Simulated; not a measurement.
Single-point calculation of C2H3AlO

- system: C2H3AlO
- method: RKS PBE-D4/def2-TZVPP

The geometry comes from this level: PBE0-D4/def2-TZVP.

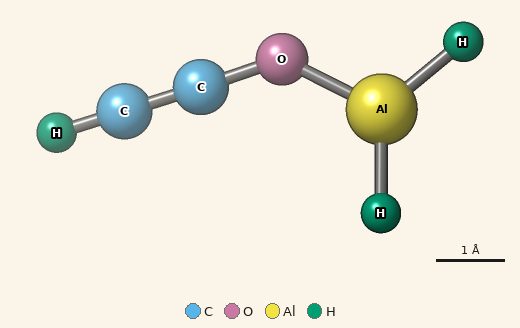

*The input geometry (ball-and-stick view, seen at a tilt). Sticks mark near contacts.*

## The input
```yaml
crystal:
  periodic: [false, false, false]
  atoms:
    - {symbol: C, position_ang: [1.701345, -0.527212, 1.298042]}
    - {symbol: C, position_ang: [0.730873, 0.002508, 0.830108]}
    - {symbol: O, position_ang: [-0.305098, 0.587630, 0.354006]}
    - {symbol: Al, position_ang: [-1.290833, 0.356491, -1.036661]}
    - {symbol: H, position_ang: [2.559712, -0.994651, 1.713249]}
    - {symbol: H, position_ang: [-2.468515, 1.390278, -1.136843]}
    - {symbol: H, position_ang: [-0.927486, -0.815044, -2.021900]}
basis:
  gaussian: {orbitals: def2-TZVPP}
hamiltonian: {xc: pbe, dispersion: d4}
```

Machine: 2 threads of Arm Neoverse V1, 23 GiB of memory available, shared host.

Command:
```bash
dft run in.yaml --threads 2 --pin off --events-out ev --progress --plain --max-ram 4352MiB
```

## What the program printed
```
Functional definition: PBE
  name "PBE"
  cite "Perdew, Burke & Ernzerhof, Phys. Rev. Lett. 77, 3865 (1996) doi:10.1103/PhysRevLett.77.3865"
  parent pbe
  parameter kappa = 0.804
  parameter beta = 0.06672455060314922
  exchange = pbe_x(kappa = kappa, mu = beta*pi^2/3)
  correlation = pbe_c(beta = beta)
957 factors; their error is unknown
mean field evaluation 1: about -10748.9733 eV, gradient 6.6e1 eV
mean field evaluation 2: about -10699.7068 eV, gradient 1.3e2 eV
mean field evaluation 4: about -10758.2166 eV, gradient 9.9e0 eV
mean field evaluation 8: about -10758.4274 eV, gradient 9.9e-2 eV
mean field evaluation 16: about -10758.4188 eV, gradient 1.7e-5 eV
mean field -10758.41880225 eV, -395.3645986645 hartree, gradient 1.7e-5 eV, S^2 0.000000; 0 other end points of the search recorded, 0 dependent functions left out
reference -10758.41884716 eV, -395.3646003151 hartree; 18, 18 occupied and 159, 159 virtual orbitals, 957 factors
Total energy: -10758.53098184 eV, -395.3687211885 hartree
```

## Key numbers

| quantity | value |
| --- | --- |
| outcome | converged |
| total energy | −10758.5310 eV |
| mean-field energy | −10758.4188 eV |
| dispersion energy | −0.1121 eV |
| SCF solution under orbital rotations | stable |
| wall time | 2.3 s (CPU time 3.6 s) |
| peak memory | 0.17 GiB |
